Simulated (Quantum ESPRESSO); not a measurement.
# MnSb: orders under volume

Wanted: the trend of the moments of MnSb with volume.

Program: Quantum ESPRESSO 7.5. Level of theory: PBE; plane waves with GBRV 1.5 PBE potentials, no spin-orbit coupling. Results are calculated unless marked as measured.

The database entry behind the starting cell differs from later determinations by our own check (a about 0.5 % long), so it need not match the best structure at ambient conditions.

### 1. The structure

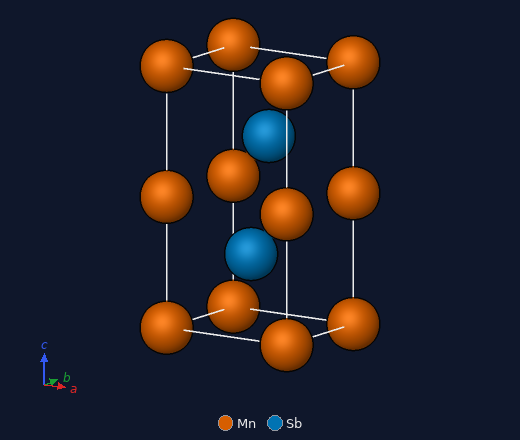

Start, viewed slightly off an axis; manganese orange, antimony blue. Some periodic images of atoms are drawn too.

The cell comes from the Crystallography Open Database.

### 2. Volume 0.92, ferro ++

All lengths scale alike; the factor is that of the volume. Atoms keep their fractional places. Seeded atoms are those given a starting moment.

The input, pw.in:

```
&CONTROL
  calculation = 'scf'
  prefix = 'pwscf'
  outdir = './tmp'
  pseudo_dir = './pseudo'
  disk_io = 'nowf'
  tprnfor = .true.
  tstress = .true.
/
&SYSTEM
  ibrav = 0
  celldm(1) = 8
  nat = 4
  ntyp = 2
  ecutwfc = 40
  ecutrho = 280
  nbnd = 43
  occupations = 'smearing'
  smearing = 'fd'
  degauss = 0.00367493
  nspin = 2
  starting_magnetization(1) = 0.2333
  starting_magnetization(2) = 0
/
&ELECTRONS
  conv_thr = 8d-09
  electron_maxstep = 150
  mixing_beta = 0.3
/
ATOMIC_SPECIES
Mn     54.9380 mn_pbe_v1.5.uspp.F.UPF
Sb    121.7600 sb_pbe_v1.4.uspp.F.UPF
CELL_PARAMETERS alat
   0.9534243788396    0.0000000000000    0.0000000000000
  -0.4767121894186    0.8256897326619    0.0000000000000
   0.0000000000000    0.0000000000000    1.3279019059483
ATOMIC_POSITIONS crystal
Mn      0.0000000000    0.0000000000    0.0000000000
Mn      0.0000000000    0.0000000000    0.5000000000
Sb      0.3333333333    0.6666666667    0.2500000000
Sb      0.6666666667    0.3333333333    0.7500000000
K_POINTS automatic
8 8 8 0 0 0
```

Run with:

```console
$ OMP_NUM_THREADS=1 mpirun -n 2 pw.x -nk 2 -in pw.in > pw.out
```

What it wrote:

```text
Program PWSCF v.7.5 starts

     Message from routine setup:
     using ibrav=0 with symmetry is DISCOURAGED, use correct ibrav instead

     K-points division:     npool     =       2
     Subspace diagonalization in iterative solution of the eigenvalue problem:

     bravais-lattice index     =            0
     lattice parameter (alat)  =       8.0000  a.u.
     unit-cell volume          =     535.2283 (a.u.)^3
     number of atoms/cell      =            4
     number of atomic types    =            2
     number of electrons       =        60.00
     number of Kohn-Sham states=           43
     kinetic-energy cutoff     =      40.0000  Ry
     charge density cutoff     =     280.0000  Ry
     scf convergence threshold =      8.0E-09
     mixing beta               =       0.3000
     number of iterations used =            8  plain     mixing
     Exchange-correlation=  SLA  PW   PBX  PBC
                           (   1   4   3   4   0   0   0)

     celldm(1)=   8.000000  celldm(2)=   0.000000  celldm(3)=   0.000000
     celldm(4)=   0.000000  celldm(5)=   0.000000  celldm(6)=   0.000000

     crystal axes: (cart. coord. in units of alat)
               a(1) = (   0.953424   0.000000   0.000000 )
               a(2) = (  -0.476712   0.825690   0.000000 )
               a(3) = (   0.000000   0.000000   1.327902 )

     reciprocal axes: (cart. coord. in units 2 pi/alat)
               b(1) = (  1.048851  0.605554 -0.000000 )
               b(2) = (  0.000000  1.211109  0.000000 )
               b(3) = (  0.000000 -0.000000  0.753068 )

     PseudoPot. # 1 for Mn read from file:
     mn_pbe_v1.5.uspp.F.UPF
     Pseudo is Ultrasoft + core correction, Zval = 15.0

     PseudoPot. # 2 for Sb read from file:
     sb_pbe_v1.4.uspp.F.UPF
     Pseudo is Ultrasoft + core correction, Zval = 15.0

     atomic species   valence    mass     pseudopotential
     Mn               15.00    54.93800     Mn( 1.00)
     Sb               15.00   121.76000     Sb( 1.00)

     Starting magnetic structure
     atomic species   magnetization
     Mn              0.233
     Sb              0.000

     24 Sym. Ops., with inversion, found (12 have fractional translation)

   Cartesian axes

     site n.     atom                  positions (alat units)
         1        Mn     tau(   1) = (   0.0000000   0.0000000   0.0000000  )
         2        Mn     tau(   2) = (   0.0000000   0.0000000   0.6639510  )
         3        Sb     tau(   3) = (  -0.0000000   0.5504598   0.3319755  )
         4        Sb     tau(   4) = (   0.4767122   0.2752299   0.9959264  )

     number of k points=    50  Fermi-Dirac smearing, width (Ry)=  0.0037
                       cart. coord. in units 2pi/alat
        k(    1) = (   0.0000000   0.0000000   0.0000000), wk =   0.0019531
        k(    2) = (   0.0000000   0.0000000   0.0941335), wk =   0.0039062
        k(    3) = (   0.0000000   0.0000000   0.1882669), wk =   0.0039062
        k(    4) = (   0.0000000   0.0000000   0.2824004), wk =   0.0039062
        k(    5) = (   0.0000000   0.0000000  -0.3765338), wk =   0.0019531
        [... 45 further k-points ...]

     Dense  grid:    42303 G-vectors     FFT dimensions: (  45,  45,  60)

     Smooth grid:    18331 G-vectors     FFT dimensions: (  32,  32,  48)

     Check: negative core charge=   -0.000030
     Generating pointlists ...
     new r_m :   0.2652 (alat units)  2.1213 (a.u.) for type    1
     new r_m :   0.2652 (alat units)  2.1213 (a.u.) for type    2

     Initial potential from superposition of free atoms

     starting charge      56.9998, renormalised to      60.0000
     Starting wfcs are   44 randomized atomic wfcs

     Self-consistent Calculation

     iteration #  1     ecut=    40.00 Ry     beta= 0.30
     Davidson diagonalization with overlap
     ethr =  1.00E-02,  avg # of iterations =  5.9

     total energy              =    -789.73981156 Ry
     estimated scf accuracy    <      10.19821595 Ry

     total magnetization       =     4.18 Bohr mag/cell
     absolute magnetization    =     4.49 Bohr mag/cell

     iteration #  2     ecut=    40.00 Ry     beta= 0.30
     Davidson diagonalization with overlap
     ethr =  1.00E-02,  avg # of iterations =  3.1

     total energy              =    -790.70970828 Ry
     estimated scf accuracy    <      11.84365236 Ry

     total magnetization       =     2.42 Bohr mag/cell
     absolute magnetization    =     3.06 Bohr mag/cell

     [... further iterations left out ...]

     iteration # 12     ecut=    40.00 Ry     beta= 0.30
     Davidson diagonalization with overlap
     ethr =  1.91E-09,  avg # of iterations =  2.4

     total energy              =    -792.32457613 Ry
     estimated scf accuracy    <       0.00000002 Ry

     total magnetization       =     6.25 Bohr mag/cell
     absolute magnetization    =     7.05 Bohr mag/cell

     iteration # 13     ecut=    40.00 Ry     beta= 0.30
     Davidson diagonalization with overlap
     ethr =  3.55E-11,  avg # of iterations =  2.9

     Magnetic moment per site  (integrated on atomic sphere of radius R)
     atom   1 (R=0.265)  charge= 13.6863  magn=  3.1835
     atom   2 (R=0.265)  charge= 13.6863  magn=  3.1835
     atom   3 (R=0.265)  charge= 12.3245  magn= -0.1094
     atom   4 (R=0.265)  charge= 12.3245  magn= -0.1094

     End of self-consistent calculation

     Number of k-points >= 100: set verbosity='high' to print the bands.

     the Fermi energy is    13.5567 ev

!    total energy              =    -792.32457620 Ry
     estimated scf accuracy    <          4.8E-09 Ry
     smearing contrib. (-TS)   =      -0.00158412 Ry
     internal energy E=F+TS    =    -792.32299208 Ry

     The total energy is F=E-TS. E is the sum of the following terms:
     one-electron contribution =    -377.41916375 Ry
     hartree contribution      =     221.09631007 Ry
     xc contribution           =    -141.60727835 Ry
     ewald contribution        =    -494.39286005 Ry

     total magnetization       =     6.25 Bohr mag/cell
     absolute magnetization    =     7.05 Bohr mag/cell

     convergence has been achieved in  13 iterations

     Forces acting on atoms (cartesian axes, Ry/au):

     atom    1 type  1   force =     0.00000000    0.00000000   -0.00000000
     atom    2 type  1   force =    -0.00000000   -0.00000000    0.00000000
     atom    3 type  2   force =    -0.00000000    0.00000000    0.00000000
     atom    4 type  2   force =     0.00000000    0.00000000    0.00000000

     Total force =     0.000000     Total SCF correction =     0.000000

     Computing stress (Cartesian axis) and pressure

          total   stress  (Ry/bohr**3)                   (kbar)     P=       18.77
   0.00015817  -0.00000000   0.00000000           23.27       -0.00        0.00
  -0.00000000   0.00015817   0.00000000           -0.00       23.27        0.00
   0.00000000   0.00000000   0.00006645            0.00        0.00        9.78

=------------------------------------------------------------------------------=
   JOB DONE.
=------------------------------------------------------------------------------=
```

Wall time 46 s (2 MPI ranks of AMD EPYC 9R45, shared host); peak memory 0.39 GiB.

Spin moment in the atom's sphere by atom:

| atom | spin moment in the atom's sphere (μB) |
| --- | --- |
| Mn1 | 3.18 |
| Mn2 | 3.18 |
| Sb3 | -0.11 |
| Sb4 | -0.11 |

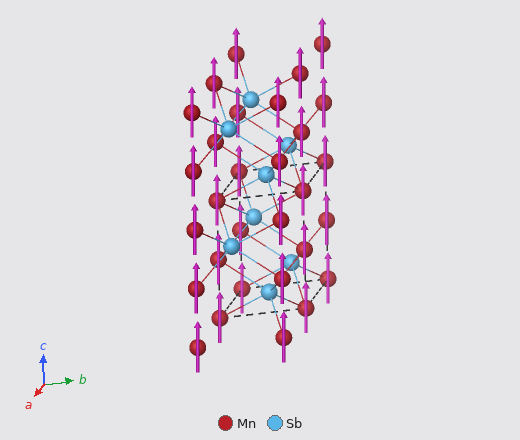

Spin moment in the atom's sphere as arrows, the longest 3.18 μB. Up and down stand for the sign. Arrows give size and sign along the axis of quantisation, drawn up and down the page. Bonds to atoms that aren't drawn are left out. 2×1×2 cells are drawn. Some periodic images of atoms are drawn too.

Read from the output:

```
smearing term TS       : 0.02155 eV
pressure               : 1.877 GPa
magnetization          : 6.251 μB
absolute magnetization : 7.052 μB
final state            : ferromagnetic
```

### 3. Volume 0.92, antiferro +-

Changes to pw.in since step 2:

```diff
@@ -13,6 +13,6 @@
   nat = 4
-  ntyp = 2
+  ntyp = 3
   ecutwfc = 40
   ecutrho = 280
-  nbnd = 43
+  nbnd = 39
   occupations = 'smearing'
@@ -22,3 +22,4 @@
   starting_magnetization(1) = 0.2333
-  starting_magnetization(2) = 0
+  starting_magnetization(2) = -0.2333
+  starting_magnetization(3) = 0
 /
@@ -30,3 +31,4 @@
 ATOMIC_SPECIES
-Mn     54.9380 mn_pbe_v1.5.uspp.F.UPF
+Mn1    54.9380 mn_pbe_v1.5.uspp.F.UPF
+Mn2    54.9380 mn_pbe_v1.5.uspp.F.UPF
 Sb    121.7600 sb_pbe_v1.4.uspp.F.UPF
@@ -37,4 +39,4 @@
 ATOMIC_POSITIONS crystal
-Mn      0.0000000000    0.0000000000    0.0000000000
-Mn      0.0000000000    0.0000000000    0.5000000000
+Mn1     0.0000000000    0.0000000000    0.0000000000
+Mn2     0.0000000000    0.0000000000    0.5000000000
 Sb      0.3333333333    0.6666666667    0.2500000000
```

What it wrote:

```text
     [... lines left out ...]
Program PWSCF v.7.5 starts
     [... lines left out ...]
     number of atoms/cell      =            4
     [... lines left out ...]
     number of electrons       =        60.00
     number of Kohn-Sham states=           39
     kinetic-energy cutoff     =      40.0000  Ry
     charge density cutoff     =     280.0000  Ry
     scf convergence threshold =      8.0E-09
     [... lines left out ...]
     12 Sym. Ops., with inversion, found
     [... lines left out ...]
     number of k points=    65  Fermi-Dirac smearing, width (Ry)=  0.0037
     [... lines left out ...]
     iteration # 15     ecut=    40.00 Ry     beta= 0.30
     [... lines left out ...]
     Magnetic moment per site  (integrated on atomic sphere of radius R)
     atom   1 (R=0.265)  charge= 13.6900  magn=  3.1013
     atom   2 (R=0.265)  charge= 13.6900  magn= -3.1012
     atom   3 (R=0.265)  charge= 12.3202  magn=  0.0000
     atom   4 (R=0.265)  charge= 12.3202  magn=  0.0000
     [... lines left out ...]
     the Fermi energy is    13.4715 ev
!    total energy              =    -792.30905966 Ry
     estimated scf accuracy    <          6.7E-09 Ry
     smearing contrib. (-TS)   =      -0.00253847 Ry
     [... lines left out ...]
     total magnetization       =     0.00 Bohr mag/cell
     absolute magnetization    =     6.76 Bohr mag/cell
     convergence has been achieved in  15 iterations
     [... lines left out ...]
     Total force =     0.000031     Total SCF correction =     0.000070
     [... lines left out ...]
          total   stress  (Ry/bohr**3)                   (kbar)     P=       14.75
     [... lines left out ...]
```

It took 59 s on 2 MPI ranks; peak memory 0.48 GiB.

Spin moment in the atom's sphere by atom:

| atom | spin moment in the atom's sphere (μB) |
| --- | --- |
| Mn1 | 3.10 |
| Mn2 | -3.10 |
| Sb3 | 0.00 |
| Sb4 | 0.00 |

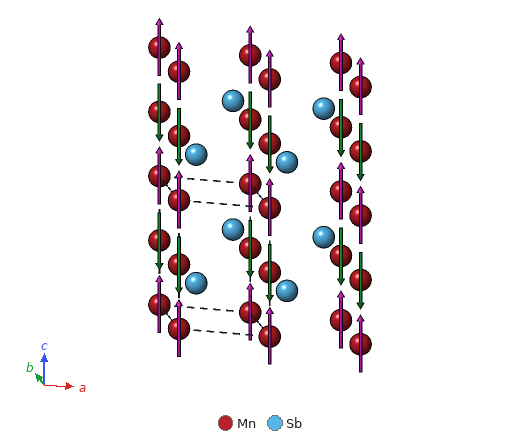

Spin moment in the atom's sphere as arrows, the longest 3.10 μB. Up and down stand for the sign. Arrows give size and sign along the axis of quantisation, drawn up and down the page. The two directions have two colours. 2×1×2 cells are drawn. Some periodic images of atoms are drawn too.

This step gave:

```yaml
smearing_term_ts: 0.03454 eV
pressure: 1.475 GPa
magnetization: 0 μB
absolute_magnetization: 6.761 μB
final_state: antiferromagnetic
```

### 4. Volume 0.92, no spin polarisation

Changes to pw.in since step 3:

```diff
@@ -13,3 +13,3 @@
   nat = 4
-  ntyp = 3
+  ntyp = 2
   ecutwfc = 40
@@ -20,6 +20,2 @@
   degauss = 0.00367493
-  nspin = 2
-  starting_magnetization(1) = 0.2333
-  starting_magnetization(2) = -0.2333
-  starting_magnetization(3) = 0
 /
@@ -31,4 +27,3 @@
 ATOMIC_SPECIES
-Mn1    54.9380 mn_pbe_v1.5.uspp.F.UPF
-Mn2    54.9380 mn_pbe_v1.5.uspp.F.UPF
+Mn     54.9380 mn_pbe_v1.5.uspp.F.UPF
 Sb    121.7600 sb_pbe_v1.4.uspp.F.UPF
@@ -39,4 +34,4 @@
 ATOMIC_POSITIONS crystal
-Mn1     0.0000000000    0.0000000000    0.0000000000
-Mn2     0.0000000000    0.0000000000    0.5000000000
+Mn      0.0000000000    0.0000000000    0.0000000000
+Mn      0.0000000000    0.0000000000    0.5000000000
 Sb      0.3333333333    0.6666666667    0.2500000000
```

What it wrote:

```text
     [... lines left out ...]
Program PWSCF v.7.5 starts
     [... lines left out ...]
     number of atoms/cell      =            4
     [... lines left out ...]
     number of electrons       =        60.00
     number of Kohn-Sham states=           39
     kinetic-energy cutoff     =      40.0000  Ry
     charge density cutoff     =     280.0000  Ry
     scf convergence threshold =      8.0E-09
     [... lines left out ...]
     24 Sym. Ops., with inversion, found (12 have fractional translation)
     [... lines left out ...]
     number of k points=    50  Fermi-Dirac smearing, width (Ry)=  0.0037
     [... lines left out ...]
     iteration # 12     ecut=    40.00 Ry     beta= 0.30
     [... lines left out ...]
     the Fermi energy is    12.9994 ev
!    total energy              =    -792.21456608 Ry
     estimated scf accuracy    <          1.9E-09 Ry
     smearing contrib. (-TS)   =      -0.00591009 Ry
     [... lines left out ...]
     convergence has been achieved in  12 iterations
     [... lines left out ...]
     Total force =     0.000000     Total SCF correction =     0.000000
     [... lines left out ...]
          total   stress  (Ry/bohr**3)                   (kbar)     P=     -112.11
     [... lines left out ...]
```

Wall time 22 s (2 MPI ranks); peak memory 0.24 GiB; 43 s of CPU time.

Read from the output:

```
smearing term TS : 0.08041 eV
pressure         : -11.21 GPa
final state      : non-magnetic (no spin polarisation)
```

### 5. Volume 1.08, ferro ++

Changes to pw.in since step 4:

```diff
@@ -16,3 +16,3 @@
   ecutrho = 280
-  nbnd = 39
+  nbnd = 43
   occupations = 'smearing'
@@ -20,2 +20,5 @@
   degauss = 0.00367493
+  nspin = 2
+  starting_magnetization(1) = 0.2333
+  starting_magnetization(2) = 0
 /
@@ -30,5 +33,5 @@
 CELL_PARAMETERS alat
-   0.9534243788396    0.0000000000000    0.0000000000000
-  -0.4767121894186    0.8256897326619    0.0000000000000
-   0.0000000000000    0.0000000000000    1.3279019059483
+   1.0057689606366    0.0000000000000    0.0000000000000
+  -0.5028844803183    0.8710214702481    0.0000000000000
+   0.0000000000000    0.0000000000000    1.4008059258992
 ATOMIC_POSITIONS crystal
```

What it wrote:

```text
     [... lines left out ...]
Program PWSCF v.7.5 starts
     [... lines left out ...]
     number of atoms/cell      =            4
     [... lines left out ...]
     number of electrons       =        60.00
     number of Kohn-Sham states=           43
     kinetic-energy cutoff     =      40.0000  Ry
     charge density cutoff     =     280.0000  Ry
     scf convergence threshold =      8.0E-09
     [... lines left out ...]
     24 Sym. Ops., with inversion, found (12 have fractional translation)
     [... lines left out ...]
     number of k points=    50  Fermi-Dirac smearing, width (Ry)=  0.0037
     [... lines left out ...]
     iteration # 13     ecut=    40.00 Ry     beta= 0.30
     [... lines left out ...]
     Magnetic moment per site  (integrated on atomic sphere of radius R)
     atom   1 (R=0.280)  charge= 13.7400  magn=  3.6923
     atom   2 (R=0.280)  charge= 13.7400  magn=  3.6923
     atom   3 (R=0.280)  charge= 12.6255  magn= -0.1470
     atom   4 (R=0.280)  charge= 12.6255  magn= -0.1470
     [... lines left out ...]
     the Fermi energy is    10.9525 ev
!    total energy              =    -792.30852144 Ry
     estimated scf accuracy    <          6.7E-09 Ry
     smearing contrib. (-TS)   =      -0.00141053 Ry
     [... lines left out ...]
     total magnetization       =     7.16 Bohr mag/cell
     absolute magnetization    =     8.15 Bohr mag/cell
     convergence has been achieved in  13 iterations
     [... lines left out ...]
     Total force =     0.000000     Total SCF correction =     0.000000
     [... lines left out ...]
          total   stress  (Ry/bohr**3)                   (kbar)     P=      -59.43
     [... lines left out ...]
```

Elapsed: 48 s, on 2 MPI ranks; peak memory 0.38 GiB; 96 s of CPU time.

Read from the output:

| Item | Value |
| --- | --- |
| smearing term TS | 0.01919 eV |
| pressure | -5.943 GPa |
| magnetization | 7.157 μB |
| absolute magnetization | 8.149 μB |
| final state | ferromagnetic |
| largest moment | 3.692 μB |

### 6. A faulty input

As a test, an input with a fault in it is run.

Changes to pw.in since step 5:

```diff
@@ -11,3 +11,2 @@
   ibrav = 0
-  celldm(1) = 8
   nat = 4
@@ -26,3 +25,3 @@
   conv_thr = 8d-09
-  electron_maxstep = 150
+  electron_maxstep = 100
   mixing_beta = 0.3
@@ -32,6 +31,6 @@
 Sb    121.7600 sb_pbe_v1.4.uspp.F.UPF
-CELL_PARAMETERS alat
-   1.0057689606366    0.0000000000000    0.0000000000000
-  -0.5028844803183    0.8710214702481    0.0000000000000
-   0.0000000000000    0.0000000000000    1.4008059258992
+CELL_PARAMETERS angstrom
+   4.1500000000    0.0000000000    0.0000000000
+  -2.0750000000    3.5940054257    0.0000000000
+   0.0000000000    0.0000000000    5.7800000000
 ATOMIC_POSITIONS crystal
@@ -43 +42,3 @@
 8 8 8 0 0 0
+HUBBARD {ortho-atomic}
+U Mn-6f 5.0
```

What it wrote:

```text
     [... lines left out ...]
Program PWSCF v.7.5 starts
     [... lines left out ...]
     Error in routine determine_hubbard_occ (1):
     Mismatch between the requested and available manifolds
 %%%%%%%%%%%%%%%%%%%%%%%%%%%%%%%%%%%%%%%%%%%%%%%%%%%%%%%%%%%%%%%%%%%%%%%%%%%%%%
     stopping ...
```

Run time: 0.68 s. Hardware: 2 MPI ranks; peak memory 0.05 GiB.

The program refused the input before any cycle.

The program's message: “determine_hubbard_occ (1): Mismatch between the requested and available manifolds”

The fault put into the input: a U on a shell that the file lacks.

### 7. The series

The runs not shown differ from these in the moved quantity alone.

States, by row:

| volume | ferro ++ | antiferro +- | no spin polarisation |
| --- | --- | --- | --- |
| 0.92 | ferromagnetic | antiferromagnetic | non-magnetic |
| 0.96 | ferromagnetic | antiferromagnetic | non-magnetic |
| 1 | ferromagnetic | antiferromagnetic | non-magnetic |
| 1.04 | ferromagnetic | antiferromagnetic | non-magnetic |
| 1.08 | ferromagnetic | antiferromagnetic | non-magnetic |

The largest site moment by volume:

| volume (factor) | ferro ++ (μB) | antiferro +- (μB) |
| --- | --- | --- |
| 0.9200 | 3.18 | 3.10 |
| 0.9600 | 3.34 | 3.27 |
| 1.0000 | 3.46 | 3.41 |
| 1.0400 | 3.58 | 3.54 |
| 1.0800 | 3.69 | 3.65 |

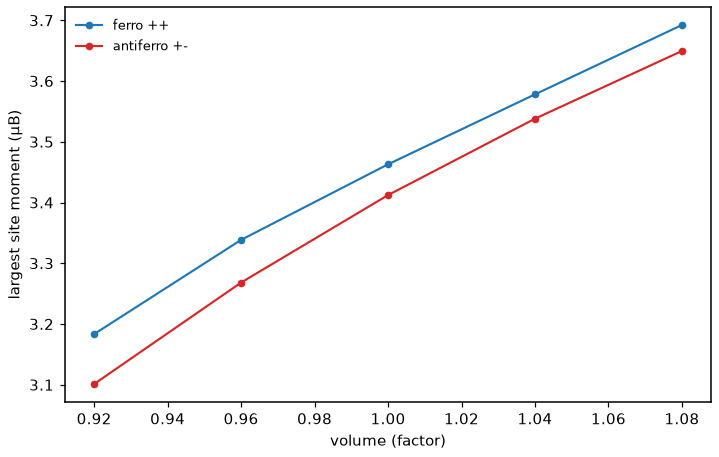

Largest site moment against volume.

Table of energy less that of the parallel start by volume; values in meV a seeded atom:

| volume (factor) | antiferro +- | no spin polarisation |
| --- | --- | --- |
| 0.9200 | 106 | 748 |
| 0.9600 | 111 | 891 |
| 1.0000 | 115 | 1034 |
| 1.0400 | 118 | 1174 |
| 1.0800 | 122 | 1311 |

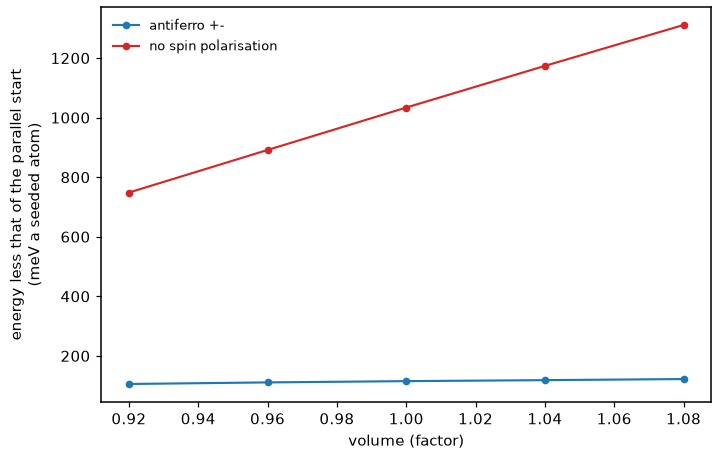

Energy less that of the parallel start, plotted against volume.

Energy over the lowest against volume; values in meV an atom:

| volume (factor) | ferro ++ | antiferro +- | no spin polarisation |
| --- | --- | --- | --- |
| 0.9200 | 3.68 | 56.5 | 378 |
| 0.9600 | 0 | 55.4 | 446 |
| 1.0000 | 9.58 | 67.2 | 526 |
| 1.0400 | 29.9 | 89.2 | 617 |
| 1.0800 | 58.3 | 119 | 714 |

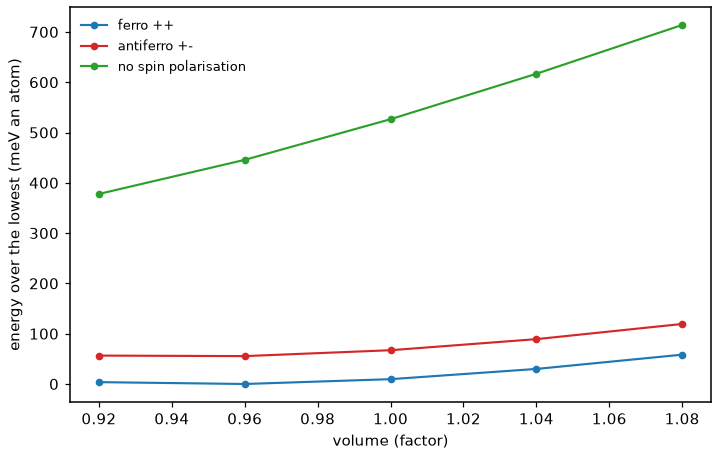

Energy over the lowest, plotted against volume.

### 8. Summary of results

```json
{
  "moment, parallel start": "3.18 to 3.69 μB",
  "states met from these starts": "antiferromagnetic and ferromagnetic"
}
```

In words: The moment of the parallel start goes from 3.18 μB at 0.92 to 3.69 μB at 1.08. The net moment of the cell goes from 6.25 to 7.16 μB. The radius of the spheres follows the nearest distance, so part of the change of the site moments is the spheres'. The largest moment of the start antiferro +- lies between 3.10 and 3.65 μB. The start antiferro +- lies over the parallel one at every finished point, by 106 to 122 meV a seeded atom.

[Logs and program files are shortened in this print: banners, set-up blocks, solver, clock and traceback lines can be left out without a mark of their own.]

[Logs are printed without paths, hosts, clocks, repeated set-up lines and the standing remarks that a program may print on its own settings, such as how far it seeks lower states.]

[Hosts, paths, dates, database ids (printed as entryN), source tags and the programs' standing remarks are cut or masked in the printed files.]

[Where a cell is said to come from a database of computed structures, the database is the Materials Project.]
